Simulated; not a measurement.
Consider La$_{2}$O$_{3}$.

The calculation's input:

```
crystal:
  lattice:
    - [3.8563995137, 0.0, 0.0]
    - [-1.9281997569, 3.339739946, 0.0]
    - [0.0, 0.0, 6.280728857]
  atoms:
    - { symbol: La, position: [0.6666666667, 0.3333333333, 0.7535738733] }
    - { symbol: La, position: [0.3333333333, 0.6666666667, 0.2464261267] }
    - { symbol: O, position: [0.6666666667, 0.3333333333, 0.3569518441] }
    - { symbol: O, position: [0.3333333333, 0.6666666667, 0.6430481559] }
    - { symbol: O, position: [0.0, 0.0, 0.0] }
kpoints:
  mp_grid: { grid: [6, 6, 2] }
  band_path:
    path:
      - [0.0, 0.0, 0.0]
      - [0.5, 0.0, 0.0]
      - [0.3333333333, 0.3333333333, 0.0]
      - [0.0, 0.0, 0.5]
      - [0.5, 0.0, 0.5]
      - [0.3333333333, 0.3333333333, 0.5]
      - [0.0, 0.5, 0.0]
    npoints: 1
hamiltonian:
  xc: hse06
scf:
  occupations: { method: fixed }
  n_extra_bands: 5
output:
  forces: true
  stress: true
  eigenvalues: true
  write_density: true
  write_potential: true
  elf: true
  volumetric_format: npy
```

Below, planes, directions and counts refer to the conventional cell (a = 3.86 Å, b = 3.86 Å, c = 6.28 Å, α = 90.00°, β = 90.00°, γ = 120.00°).

Space group P-3m1; a structure from a database of computed crystals, not necessarily the ambient phase; started from the database structure prototype, which need not be the ambient phase; changed on purpose from its base cell (epitaxial xy strain -2.0%); computed pressure about 2 GPa in this cell.

The calculation used DFT, HSE06, plane waves, PAW.

> What can the converged valence pseudo-density and electron localisation function tell about the bonding?

La–O (2.33 Å): ρ is about 0.53 e/Å³ halfway; the ELF peaks at about 0.80 in the valence shell of O, 0.6 Å from its nucleus, and drops to about 0.20 between the two atoms (an ionic contact with no shared pair).
La–O (2.49 Å): the density is about 0.38 e/Å³ at the midpoint; the ELF is about 0.20 at the midpoint: an ionic contact with no shared pair.

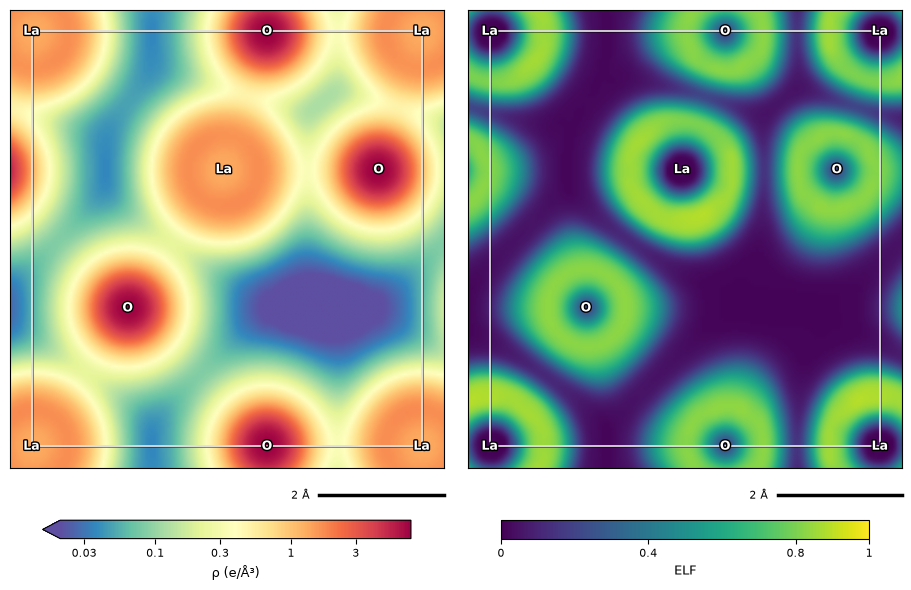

Computed valence pseudo-density and electron localisation function on the (110) plane of the conventional cell, in this order. 

Core electrons are frozen (PAW), and the valence fields are smoothed inside the atomic spheres.

The HSE06 single point behind this (5 atoms in its input) needed 31 s of wall time on one NVIDIA H100 GPU, with 2 threads of AMD EPYC 7R13 (Zen 3). The host was shared, so the time is rough. The program was a development build.
